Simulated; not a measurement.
Consider NbP2.

```xyz
12
Lattice="-4.4090 1.6202 -0.0091 0.0000 6.4808 0.0000 -0.7693 1.6202 -6.5609" Properties=species:S:1:pos:R:3 pbc="T T T"
Nb   -0.6762    6.4808   -1.3136
Nb   -0.6762    3.2404   -1.3136
Nb   -4.5022    6.4808   -5.2564
Nb   -4.5022    3.2404   -5.2564
P    -3.1829    6.4808   -0.6714
P    -3.1829    3.2404   -0.6714
P    -1.9955    6.4808   -5.8987
P    -1.9955    3.2404   -5.8987
P    -1.4985    4.8606   -3.1127
P    -1.4985    1.6202   -3.1127
P    -3.6799    8.1010   -3.4573
P    -3.6799    4.8606   -3.4573
```

Space group C2/m; a structure from a database of computed crystals, not necessarily the ambient phase.

Theory: DFT PBEsol, scalar-relativistic, plane waves, PAW.

What will maps of the valence pseudo-density and electron localisation function show?

Answer. Nb–P (2.56 Å): ρ is about 0.48 e/Å³ halfway; the ELF peaks at about 0.90 in the valence shell of P, 0.8 Å from its nucleus, and is about 0.50 at the midpoint.

Does the calculation give a band gap?

Answer. It is metallic or semimetallic at this level of theory: no gap opens.

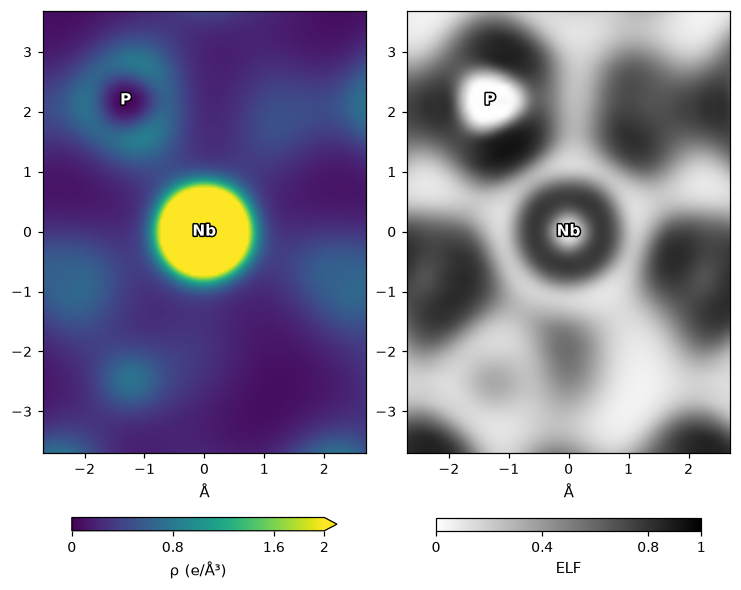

Computed valence pseudo-density and electron localisation function on the (010) plane of the calculation cell, in this order. Atoms just off the plane (P, 0.7 Å away) can leave unmarked features too.

The density is the valence pseudo-density of a PAW calculation; it isn't the true density close to the nuclei.

Time and hardware: the PBEsol cell relaxation behind this (12 atoms in its input) took 2 min (wall time) on 2 threads of Intel Xeon Platinum 8488C (Sapphire Rapids), with a peak memory of 1.3 GiB. Launch command: `dft run input.yaml --threads 2 --pin off --max-ram 5120MiB --backend cpu --events-out ev --progress --plain --runs-dir out`. The host was shared, so the time is rough. The program was a development build.
